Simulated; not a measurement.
Geometry relaxation of Al3InAs4 (part 1 of 2)

- system: Al3InAs4 (8 atoms in the cell)
- method: DFT PBEsol, scalar-relativistic, plane waves, PAW, no spin polarisation

The structure was made by swapping elements on the sites of another compound; it need not be a known phase. It belongs to a series of runs on one base structure; here: Ga -> In, N -> As on all its sites, cell and atoms relaxed.

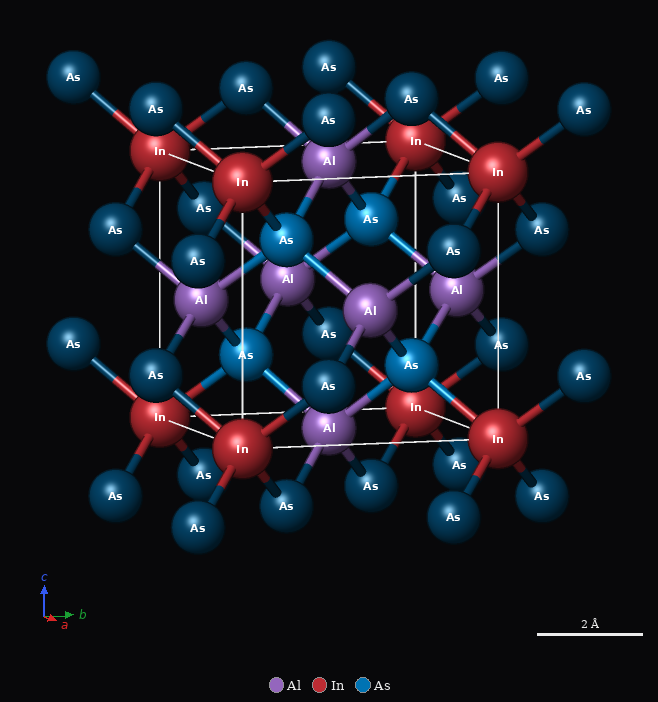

The input geometry (ball-and-stick view of the cell of the calculation, seen at an oblique angle; neighbours outside the cell are drawn fainter). Near neighbours in the crystal (not all of them lie inside the picture): Al has 4 As at 2.22 Å; In has 4 As at 2.28 Å; As has 3 Al at 2.22 Å and 1 In at 2.28 Å.

**Input**
```yaml
crystal:
  lattice:
    - [5.1627778515, 0.0, 0.0]
    - [0.0, 5.1627778515, 0.0]
    - [0.0, 0.0, 5.1627778515]
  atoms:
    - { symbol: Al, position: [0.5, 0.5, 0.0] }
    - { symbol: Al, position: [0.5, 0.0, 0.5] }
    - { symbol: Al, position: [0.0, 0.5, 0.5] }
    - { symbol: In, position: [0.0, 0.0, 0.0] }
    - { symbol: As, position: [0.7447077174, 0.7447077174, 0.2552922826] }
    - { symbol: As, position: [0.7447077174, 0.2552922826, 0.7447077174] }
    - { symbol: As, position: [0.2552922826, 0.7447077174, 0.7447077174] }
    - { symbol: As, position: [0.2552922826, 0.2552922826, 0.2552922826] }
basis:
  ecutwfc: 420
kpoints:
  mp_grid: { grid: [4, 4, 4] }
hamiltonian:
  xc: pbesol
scf:
  occupations: { method: gaussian, width: 0.1 }
output:
  forces: true
  stress: true
  eigenvalues: true
relax:
  adjacent_minimum: "off"
  f_tol: 0.05
  max_steps: 60
  cell: { stress_tol: 0.5 }
```

Hardware: 2 threads of Intel Xeon (Sapphire Rapids), 32 GiB of memory available, shared host.

Launched with:
```bash
dft run input.yaml --threads 2 --pin off --max-ram 5120MiB --backend cpu --events-out ev --progress --plain --runs-dir out
```

**Log**
```
Engine: dft, x86_64-unknown-linux-gnu
Pseudopotentials: kind: paw
Pseudopotential: Al, paw, valence charge 3, recommended cutoff 420 eV (normal), Al.paw
Pseudopotential: In, paw, valence charge 13, recommended cutoff 420 eV (normal), In.paw
Pseudopotential: As, paw, valence charge 15, recommended cutoff 420 eV (normal), As.paw
Functional definition: PBEsol
  exchange = pbesol_x
  correlation = pbesol_c
Crystal: 8 atoms, lattice volume = 137.610 Å³
Basis set: ecut = 420 eV, 2721 PW (Γ), exchange–correlation on 72×72×72 points (8 copies of the dense FFT grid, shifted against one another)
Bands: 50, of which v1, the nominal top of the filled ones, is band 41 counted from 1 (40 counted from 0)
Symmetry: 24 space group operations
Space group: P-43m (ITA 215), of the structure as read, at distance tolerance 5.2e-5 Å
k-points: 10 of 64 (time reversal used)
Non-local potential: Al, projectors of the file, l = 0: 2, l = 1: 2, l = 2: 1
Non-local potential: In, projectors of the file, l = 0: 2, l = 1: 2, l = 2: 2, l = 3: 2
Non-local potential: As, projectors of the file, l = 0: 2, l = 1: 2, l = 2: 3, l = 3: 1
PAW form: soft (Blöchl's): semilocal exchange-correlation on the pseudo side does not see the compensation charge
PAW frozen core: Al, regenerated for the run's functional, and the local potential with it (the file was generated under x = pbe(κ = 0.804, μ = 0.2195149727645171), c = pbe(β = 0.06672455060314922))
PAW frozen core: In, regenerated for the run's functional, and the local potential with it (the file was generated under x = pbe(κ = 0.804, μ = 0.2195149727645171), c = pbe(β = 0.06672455060314922))
PAW frozen core: As, regenerated for the run's functional, and the local potential with it (the file was generated under x = pbe(κ = 0.804, μ = 0.2195149727645171), c = pbe(β = 0.06672455060314922))
PAW one-centre angular grid: Al, 110 points (default); XC on 64 Gauss nodes
PAW one-centre angular grid: In, 590 points (default); XC on 64 Gauss nodes
PAW one-centre angular grid: As, 590 points (default); XC on 64 Gauss nodes
Initial density: superposition of atomic densities (neutral atoms: chi_scale 0, normalization atom), corrected by the library's trained network
Initial wavefunctions: pseudopotential atomic-orbital guess
Functional: x = pbesol(κ = 0.804, μ = 0.12345679012345678), c = pbesol(β = 0.046)
SCF iter   1: F=—  HF=-26347.961674 eV  |F-HF|=—  |Δ(HF+E_count)|=         —  Δρ=3.46e-3  dr2=1.48e-2  ethr=1.77e-3  ⟨swp⟩=8.0  Hψ=2207  notcnv=0
preconditioner: auto → Resta (q_TF=auto, 2.503 Å⁻¹)  ε∞=3.9  [insulator: Δε(μ)=1.050 eV  Ē_g=12.151 eV  σ=0.100 eV  W_gap=1.00  n_scr=32 (ndim 8)  ℏωp=20.5 eV  f_vac=0.000  D(μ)=0.00/eV (n_scr^D=0)  ε∞_Penn≈3.9]
SCF iter   2: F=—  HF=-26347.956689 eV  |F-HF|=—  |Δ(HF+E_count)|=   4.98e-3  Δρ=1.66e-3  dr2=4.18e-3  ethr=1.81e-5  ⟨swp⟩=2.8  Hψ=1027  notcnv=0  defer=1
SCF iter   3: F=—  HF=-26347.955622 eV  |F-HF|=—  |Δ(HF+E_count)|=   1.07e-3  Δρ=4.66e-4  dr2=4.55e-4  ethr=5.09e-6  ⟨swp⟩=2.0  Hψ=672  notcnv=0  defer=1
SCF iter   4: F=—  HF=-26347.955524 eV  |F-HF|=—  |Δ(HF+E_count)|=   9.82e-5  Δρ=1.30e-4  dr2=2.77e-5  ethr=5.55e-7  ⟨swp⟩=2.0  Hψ=871  notcnv=0  defer=1
SCF iter   5: F=—  HF=-26347.955460 eV  |F-HF|=—  |Δ(HF+E_count)|=   6.36e-5  Δρ=4.81e-5  dr2=2.83e-6  ethr=3.38e-8  ⟨swp⟩=2.0  Hψ=862  notcnv=0  defer=1
SCF iter   6: F=—  HF=-26347.955461 eV  |F-HF|=—  |Δ(HF+E_count)|=   1.14e-6  Δρ=1.23e-5  dr2=1.53e-7  ethr=3.45e-9  ⟨swp⟩=3.0  Hψ=864  notcnv=0  defer=1
SCF iter   7: F=-26347.955462 eV  HF=-26347.955462 eV  |F-HF|=8.22e-10  |Δ(HF+E_count)|=   1.29e-7  Δρ=1.90e-6  dr2=4.33e-9  ethr=1.22e-10  ⟨swp⟩=9.6  Hψ=2125  notcnv=0
SCF 1 converged in 7 iterations: F = -26347.955462 eV  dr2 = 4.33e-9
  greatest PAW one-centre occupation: 0.999 electrons in one spin orbital (limit 2), on the As atom at site 5 (counted from 0), in its partial waves of l = 2
relax step   1: F+E_penalty+E_count = -26347.95546151 eV  Δ(F+E_penalty+E_count) = +0.000e0 eV  max|allowed force component| = 1.050e0 eV/Å  Δτ_max = 0.0000 Å  P = +47.093 GPa  Ω = 137.610 Å³  (7 SCF iters, dr2 threshold 1.00e-7 eV, accepted)
Crystal: 8 atoms, lattice volume = 158.730 Å³
Basis set: ecut = 420 eV, 3071 PW (Γ), exchange–correlation on 72×72×72 points (8 copies of the dense FFT grid, shifted against one another)
Initial density: handed on by an earlier stage of this run
Initial wavefunctions: those handed on with the density
iter 1 solved again at ethr=2.16e-4 eV; its pass at ethr=3.10e-3 eV (dr2=1.77e-1 eV) is discarded
SCF iter   1: F=—  HF=-26352.377523 eV  |F-HF|=—  |Δ(HF+E_count)|=         —  Δρ=8.78e-3  dr2=1.77e-1  ethr=2.16e-4  ⟨swp⟩=1.1  Hψ=2817  notcnv=0
preconditioner: auto → Resta (q_TF=auto, 2.444 Å⁻¹)  ε∞=3.8  [insulator: Δε(μ)=1.290 eV  Ē_g=11.474 eV  σ=0.100 eV  W_gap=1.00  n_scr=32 (ndim 8)  ℏωp=19.1 eV  f_vac=0.016  D(μ)=0.00/eV (n_scr^D=0)  ε∞_Penn≈3.8]
SCF iter   2: F=—  HF=-26352.337126 eV  |F-HF|=—  |Δ(HF+E_count)|=   4.04e-2  Δρ=4.96e-3  dr2=5.01e-2  ethr=2.16e-4  ⟨swp⟩=2.7  Hψ=687  notcnv=0
SCF iter   3: F=—  HF=-26352.331438 eV  |F-HF|=—  |Δ(HF+E_count)|=   5.69e-3  Δρ=1.17e-3  dr2=3.43e-3  ethr=6.11e-5  ⟨swp⟩=2.0  Hψ=902  notcnv=0
SCF iter   4: F=—  HF=-26352.329919 eV  |F-HF|=—  |Δ(HF+E_count)|=   1.52e-3  Δρ=5.47e-4  dr2=5.31e-4  ethr=4.18e-6  ⟨swp⟩=2.0  Hψ=910  notcnv=0
SCF iter   5: F=—  HF=-26352.330038 eV  |F-HF|=—  |Δ(HF+E_count)|=   1.20e-4  Δρ=1.34e-4  dr2=3.73e-5  ethr=6.48e-7  ⟨swp⟩=2.0  Hψ=622  notcnv=0
SCF iter   6: F=—  HF=-26352.330067 eV  |F-HF|=—  |Δ(HF+E_count)|=   2.88e-5  Δρ=3.21e-5  dr2=1.09e-6  ethr=4.54e-8  ⟨swp⟩=2.0  Hψ=710  notcnv=0
SCF iter   7: F=-26352.330067 eV  HF=-26352.330068 eV  |F-HF|=1.45e-7  |Δ(HF+E_count)|=   1.90e-7  Δρ=7.29e-6  dr2=6.67e-8  ethr=9.76e-10  ⟨swp⟩=7.2  Hψ=2281  notcnv=0
SCF 2 converged in 7 iterations: F = -26352.330067 eV  dr2 = 6.67e-8
  greatest PAW one-centre occupation: 0.999 electrons in one spin orbital (limit 2), on the As atom at site 7 (counted from 0), in its partial waves of l = 2
relax step   2: F+E_penalty+E_count = -26352.33006737 eV  Δ(F+E_penalty+E_count) = -4.375e0 eV  max|allowed force component| = 5.528e-2 eV/Å  Δτ_max = 0.0527 Å  P = +19.545 GPa  Ω = 158.730 Å³  energy of the carried Pulay correction = -6.586e-3 eV  (7 SCF iters, dr2 threshold 8.00e-7 eV, accepted)
Crystal: 8 atoms, lattice volume = 178.614 Å³
Basis set: ecut = 420 eV, 3431 PW (Γ), exchange–correlation on 72×72×72 points (8 copies of the dense FFT grid, shifted against one another)
iter 1 solved again at ethr=1.26e-4 eV; its pass at ethr=3.10e-3 eV (dr2=1.03e-1 eV) is discarded
SCF iter   1: F=—  HF=-26353.829685 eV  |F-HF|=—  |Δ(HF+E_count)|=         —  Δρ=5.79e-3  dr2=1.02e-1  ethr=1.26e-4  ⟨swp⟩=1.7  Hψ=2800  notcnv=0
preconditioner: auto → Resta (q_TF=auto, 2.396 Å⁻¹)  ε∞=3.7  [insulator: Δε(μ)=1.383 eV  Ē_g=10.929 eV  σ=0.100 eV  W_gap=1.00  n_scr=32 (ndim 8)  ℏωp=18.0 eV  f_vac=0.022  D(μ)=0.00/eV (n_scr^D=0)  ε∞_Penn≈3.7]
SCF iter   2: F=—  HF=-26353.806654 eV  |F-HF|=—  |Δ(HF+E_count)|=   2.30e-2  Δρ=3.32e-3  dr2=2.89e-2  ethr=1.25e-4  ⟨swp⟩=2.8  Hψ=823  notcnv=0
SCF iter   3: F=—  HF=-26353.803105 eV  |F-HF|=—  |Δ(HF+E_count)|=   3.55e-3  Δρ=8.22e-4  dr2=2.18e-3  ethr=3.52e-5  ⟨swp⟩=2.6  Hψ=929  notcnv=0
SCF iter   4: F=—  HF=-26353.802575 eV  |F-HF|=—  |Δ(HF+E_count)|=   5.30e-4  Δρ=3.69e-4  dr2=3.28e-4  ethr=2.65e-6  ⟨swp⟩=2.0  Hψ=910  notcnv=0
SCF iter   5: F=—  HF=-26353.802712 eV  |F-HF|=—  |Δ(HF+E_count)|=   1.37e-4  Δρ=9.13e-5  dr2=1.87e-5  ethr=4.00e-7  ⟨swp⟩=2.0  Hψ=644  notcnv=0
SCF iter   6: F=—  HF=-26353.802730 eV  |F-HF|=—  |Δ(HF+E_count)|=   1.82e-5  Δρ=2.56e-5  dr2=8.86e-7  ethr=2.28e-8  ⟨swp⟩=2.0  Hψ=910  notcnv=0
SCF iter   7: F=-26353.802730 eV  HF=-26353.802730 eV  |F-HF|=1.02e-8  |Δ(HF+E_count)|=   1.78e-7  Δρ=5.82e-6  dr2=4.74e-8  ethr=9.76e-10  ⟨swp⟩=7.6  Hψ=2306  notcnv=0
the search or the solves at the SCF's close seem to have found levels that the self-consistency loop had missed (the run counts 1). By its estimate they hold under 1e-12 electrons; where the run keeps them, the occupations were computed again with them
SCF 3 converged in 7 iterations: F = -26353.802730 eV  dr2 = 4.74e-8
relax step   3: F+E_penalty+E_count = -26353.80272999 eV  Δ(F+E_penalty+E_count) = -1.473e0 eV  max|allowed force component| = 4.073e-2 eV/Å  Δτ_max = 0.0079 Å  P = +5.566 GPa  Ω = 178.614 Å³  energy of the carried Pulay correction = -1.199e-2 eV  (7 SCF iters, dr2 threshold 8.00e-7 eV, accepted)
Crystal: 8 atoms, lattice volume = 187.945 Å³
Basis set: ecut = 420 eV, 3743 PW (Γ), exchange–correlation on 72×72×72 points (8 copies of the dense FFT grid, shifted against one another)
iter 1 solved again at ethr=1.93e-5 eV; its pass at ethr=3.10e-3 eV (dr2=1.58e-2 eV) is discarded
SCF iter   1: F=—  HF=-26353.994240 eV  |F-HF|=—  |Δ(HF+E_count)|=         —  Δρ=2.24e-3  dr2=1.55e-2  ethr=1.93e-5  ⟨swp⟩=2.1  Hψ=2780  notcnv=0
preconditioner: auto → Resta (q_TF=auto, 2.376 Å⁻¹)  ε∞=3.7  [insulator: Δε(μ)=1.445 eV  Ē_g=10.695 eV  σ=0.100 eV  W_gap=1.00  n_scr=32 (ndim 8)  ℏωp=17.6 eV  f_vac=0.016  D(μ)=0.00/eV (n_scr^D=0)  ε∞_Penn≈3.7]
SCF iter   2: F=—  HF=-26353.990660 eV  |F-HF|=—  |Δ(HF+E_count)|=   3.58e-3  Δρ=1.29e-3  dr2=4.62e-3  ethr=1.90e-5  ⟨swp⟩=2.8  Hψ=915  notcnv=0
SCF iter   3: F=—  HF=-26353.990005 eV  |F-HF|=—  |Δ(HF+E_count)|=   6.55e-4  Δρ=3.05e-4  dr2=3.34e-4  ethr=5.64e-6  ⟨swp⟩=2.9  Hψ=940  notcnv=0
SCF iter   4: F=—  HF=-26353.989965 eV  |F-HF|=—  |Δ(HF+E_count)|=   3.98e-5  Δρ=1.25e-4  dr2=3.98e-5  ethr=4.08e-7  ⟨swp⟩=2.0  Hψ=910  notcnv=0
SCF iter   5: F=—  HF=-26353.989997 eV  |F-HF|=—  |Δ(HF+E_count)|=   3.17e-5  Δρ=3.18e-5  dr2=2.30e-6  ethr=4.86e-8  ⟨swp⟩=3.0  Hψ=898  notcnv=0
SCF iter   6: F=-26353.990000 eV  HF=-26353.990000 eV  |F-HF|=2.01e-8  |Δ(HF+E_count)|=   2.74e-6  Δρ=8.09e-6  dr2=1.15e-7  ethr=9.76e-10  ⟨swp⟩=8.2  Hψ=2270  notcnv=0
SCF 4 converged in 6 iterations: F = -26353.990000 eV  dr2 = 1.15e-7
relax step   4: F+E_penalty+E_count = -26353.98999967 eV  Δ(F+E_penalty+E_count) = -1.873e-1 eV  max|allowed force component| = 1.611e-2 eV/Å  Δτ_max = 0.0006 Å  P = +1.122 GPa  Ω = 187.945 Å³  energy of the carried Pulay correction = -1.430e-2 eV  (6 SCF iters, dr2 threshold 8.00e-7 eV, accepted)
Crystal: 8 atoms, lattice volume = 190.448 Å³
iter 1 solved again at ethr=1.46e-6 eV; its pass at ethr=3.10e-3 eV (dr2=1.20e-3 eV) is discarded
SCF iter   1: F=—  HF=-26353.999082 eV  |F-HF|=—  |Δ(HF+E_count)|=         —  Δρ=5.63e-4  dr2=9.68e-4  ethr=1.46e-6  ⟨swp⟩=2.2  Hψ=2532  notcnv=0
preconditioner: auto → Resta (q_TF=auto, 2.371 Å⁻¹)  ε∞=3.7  [insulator: Δε(μ)=1.368 eV  Ē_g=10.636 eV  σ=0.100 eV  W_gap=1.00  n_scr=32 (ndim 8)  ℏωp=17.4 eV  f_vac=0.014  D(μ)=0.00/eV (n_scr^D=0)  ε∞_Penn≈3.7]
SCF iter   2: F=—  HF=-26353.998860 eV  |F-HF|=—  |Δ(HF+E_count)|=   2.21e-4  Δρ=3.23e-4  dr2=2.93e-4  ethr=1.18e-6  ⟨swp⟩=2.6  Hψ=850  notcnv=0
SCF iter   3: F=—  HF=-26353.998846 eV  |F-HF|=—  |Δ(HF+E_count)|=   1.43e-5  Δρ=7.68e-5  dr2=2.21e-5  ethr=3.58e-7  ⟨swp⟩=2.7  Hψ=933  notcnv=0
SCF iter   4: F=—  HF=-26353.998841 eV  |F-HF|=—  |Δ(HF+E_count)|=   4.63e-6  Δρ=3.25e-5  dr2=2.71e-6  ethr=2.69e-8  ⟨swp⟩=2.0  Hψ=910  notcnv=0
SCF iter   5: F=-26353.998844 eV  HF=-26353.998844 eV  |F-HF|=1.50e-7  |Δ(HF+E_count)|=   2.26e-6  Δρ=7.53e-6  dr2=1.29e-7  ethr=9.76e-10  ⟨swp⟩=7.6  Hψ=2101  notcnv=0
SCF 5 converged in 5 iterations: F = -26353.998844 eV  dr2 = 1.29e-7
  greatest PAW one-centre occupation: 0.999 electrons in one spin orbital (limit 2), on the As atom at site 6 (counted from 0), in its partial waves of l = 2
relax step   5: F+E_penalty+E_count = -26353.99884388 eV  Δ(F+E_penalty+E_count) = -8.844e-3 eV  max|allowed force component| = 3.763e-3 eV/Å  Δτ_max = 0.0007 Å  P = +0.090 GPa  Ω = 190.448 Å³  energy of the carried Pulay correction = -1.490e-2 eV  (5 SCF iters, dr2 threshold 8.00e-7 eV, accepted)
Basis set: ecut = 420 eV, 3743 PW (Γ), exchange–correlation on 80×80×80 points (8 copies of the dense FFT grid, shifted against one another)
Initial wavefunctions: pseudopotential atomic-orbital guess (no wavefunctions were taken with the density)
iter 1 solved again at ethr=2.33e-7 eV; its pass at ethr=3.10e-3 eV (dr2=1.91e-4 eV) is discarded
SCF iter   1: F=—  HF=-26354.074092 eV  |F-HF|=—  |Δ(HF+E_count)|=         —  Δρ=5.50e-4  dr2=8.28e-5  ethr=2.33e-7  ⟨swp⟩=2.9  Hψ=3139  notcnv=0
preconditioner: auto → Resta (q_TF=auto, 2.371 Å⁻¹)  ε∞=3.7  [insulator: Δε(μ)=1.372 eV  Ē_g=10.634 eV  σ=0.100 eV  W_gap=1.00  n_scr=32 (ndim 8)  ℏωp=17.4 eV  f_vac=0.012  D(μ)=0.00/eV (n_scr^D=0)  ε∞_Penn≈3.7]
SCF iter   2: F=—  HF=-26354.074286 eV  |F-HF|=—  |Δ(HF+E_count)|=   1.94e-4  Δρ=2.93e-4  dr2=3.05e-5  ethr=1.01e-7  ⟨swp⟩=2.0  Hψ=910  notcnv=0
SCF iter   3: F=—  HF=-26354.074377 eV  |F-HF|=—  |Δ(HF+E_count)|=   9.09e-5  Δρ=1.14e-4  dr2=3.72e-6  ethr=3.72e-8  ⟨swp⟩=2.0  Hψ=635  notcnv=0
SCF iter   4: F=—  HF=-26354.074393 eV  |F-HF|=—  |Δ(HF+E_count)|=   1.62e-5  Δρ=1.19e-5  dr2=8.36e-8  ethr=4.54e-9  ⟨swp⟩=3.0  Hψ=860  notcnv=0
SCF iter   5: F=-26354.074393 eV  HF=-26354.074393 eV  |F-HF|=2.15e-10  |Δ(HF+E_count)|=   8.09e-8  Δρ=1.47e-6  dr2=2.88e-9  ethr=9.76e-12  ⟨swp⟩=3.4  Hψ=1870  notcnv=0
SCF 6 converged in 5 iterations: F = -26354.074393 eV  dr2 = 2.88e-9
relax step   6: F+E_penalty+E_count = -26354.07439328 eV  Δ(F+E_penalty+E_count) = -7.555e-2 eV  max|allowed force component| = 3.027e-3 eV/Å  Δτ_max = 0.0000 Å  P = +0.649 GPa  Ω = 190.448 Å³  stress off target by 6.49e-1 GPa  SCF on the basis re-selected at this cell (its energy is not comparable with the rows above)  (5 SCF iters)
basis re-selected at this cell: Δ(F+E_penalty+E_count) = -7.555e-2 eV, ΔP = +0.560 GPa vs the last step (what re-selecting the basis moved, of the pressure what is left beyond the Pulay correction that the steps carried, after the strain that the cell walked since its last selection, with what the two solves' SCF thresholds leave and, on support functions, any second-order correction that the steps lacked; it is no measure of the basis error at this ecutwfc). The dense FFT grid was sized anew with the basis: this SCF ran on 40×40×40 points, the steps before it on 36×36×36, so part of this shift can come from that change (see relax.cell in the input reference). This SCF's stress stands 6.49e-1 GPa from its target on what of the cell is left free (relax.cell.stress_tol is 5.00e-1 GPa) and its largest allowed force component is 3.03e-3 eV/Å (relax.f_tol is 5.00e-2 eV/Å): not within both, so this SCF does not close the relaxation
Crystal: 8 atoms, lattice volume = 192.093 Å³
iter 1 solved again at ethr=5.49e-7 eV; its pass at ethr=3.10e-3 eV (dr2=4.50e-4 eV) is discarded
SCF iter   1: F=—  HF=-26354.077783 eV  |F-HF|=—  |Δ(HF+E_count)|=         —  Δρ=3.57e-4  dr2=4.01e-4  ethr=5.49e-7  ⟨swp⟩=2.9  Hψ=2193  notcnv=0
preconditioner: auto → Resta (q_TF=auto, 2.367 Å⁻¹)  ε∞=3.7  [insulator: Δε(μ)=1.313 eV  Ē_g=10.598 eV  σ=0.100 eV  W_gap=1.00  n_scr=32 (ndim 8)  ℏωp=17.4 eV  f_vac=0.013  D(μ)=0.00/eV (n_scr^D=0)  ε∞_Penn≈3.7]
SCF iter   2: F=—  HF=-26354.077687 eV  |F-HF|=—  |Δ(HF+E_count)|=   9.67e-5  Δρ=2.07e-4  dr2=1.24e-4  ethr=4.89e-7  ⟨swp⟩=1.6  Hψ=509  notcnv=0
SCF iter   3: F=—  HF=-26354.077668 eV  |F-HF|=—  |Δ(HF+E_count)|=   1.86e-5  Δρ=4.44e-5  dr2=6.36e-6  ethr=1.52e-7  ⟨swp⟩=3.0  Hψ=916  notcnv=0
SCF iter   4: F=—  HF=-26354.077667 eV  |F-HF|=—  |Δ(HF+E_count)|=   1.41e-6  Δρ=2.19e-5  dr2=1.20e-6  ethr=7.76e-9  ⟨swp⟩=2.0  Hψ=910  notcnv=0
SCF iter   5: F=-26354.077668 eV  HF=-26354.077667 eV  |F-HF|=6.78e-8  |Δ(HF+E_count)|=   9.02e-7  Δρ=5.29e-6  dr2=7.35e-8  ethr=9.76e-10  ⟨swp⟩=5.4  Hψ=1818  notcnv=0
SCF 7 converged in 5 iterations: F = -26354.077668 eV  dr2 = 7.35e-8
relax step   7: F+E_penalty+E_count = -26354.07766751 eV  Δ(F+E_penalty+E_count) = -3.274e-3 eV  max|allowed force component| = 1.257e-3 eV/Å  Δτ_max = 0.0003 Å  P = +0.052 GPa  Ω = 192.093 Å³  energy of the carried Pulay correction = -2.995e-4 eV  (5 SCF iters, dr2 threshold 8.00e-7 eV, accepted)
iter 1 solved again at ethr=1.24e-7 eV; its pass at ethr=3.10e-3 eV (dr2=1.02e-4 eV) is discarded
SCF iter   1: F=—  HF=-26354.077966 eV  |F-HF|=—  |Δ(HF+E_count)|=         —  Δρ=1.26e-5  dr2=9.64e-8  ethr=1.24e-7  ⟨swp⟩=3.0  Hψ=3191  notcnv=0
preconditioner: auto → Resta (q_TF=auto, 2.367 Å⁻¹)  ε∞=3.7  [insulator: Δε(μ)=1.314 eV  Ē_g=10.598 eV  σ=0.100 eV  W_gap=1.00  n_scr=32 (ndim 8)  ℏωp=17.4 eV  f_vac=0.012  D(μ)=0.00/eV (n_scr^D=0)  ε∞_Penn≈3.7]
SCF iter   2: F=—  HF=-26354.077958 eV  |F-HF|=—  |Δ(HF+E_count)|=   8.31e-6  Δρ=6.68e-6  dr2=3.96e-8  ethr=1.18e-10  ⟨swp⟩=2.4  Hψ=923  notcnv=0
SCF iter   3: F=—  HF=-26354.077958 eV  |F-HF|=—  |Δ(HF+E_count)|=   2.61e-7  Δρ=2.49e-6  dr2=1.05e-8  ethr=4.84e-11  ⟨swp⟩=2.0  Hψ=585  notcnv=0
SCF iter   4: F=-26354.077958 eV  HF=-26354.077958 eV  |F-HF|=1.18e-9  |Δ(HF+E_count)|=   3.08e-8  Δρ=5.55e-7  dr2=6.88e-10  ethr=9.76e-12  ⟨swp⟩=6.2  Hψ=1815  notcnv=0
SCF 8 converged in 4 iterations: F = -26354.077958 eV  dr2 = 6.88e-10
relax step   8: F+E_penalty+E_count = -26354.07795812 eV  Δ(F+E_penalty+E_count) = -2.906e-4 eV  max|allowed force component| = 1.270e-3 eV/Å  Δτ_max = 0.0000 Å  P = +0.051 GPa  Ω = 192.093 Å³  stress off target by 5.11e-2 GPa  SCF on the basis re-selected at this cell (its energy is not comparable with the rows above)  (4 SCF iters)
```

The PBEsol cell relaxation behind this (8 atoms in its input) needed 19 s on 2 threads of Intel Xeon Platinum 8488C (Sapphire Rapids). The machine was shared, and the program was a development build.
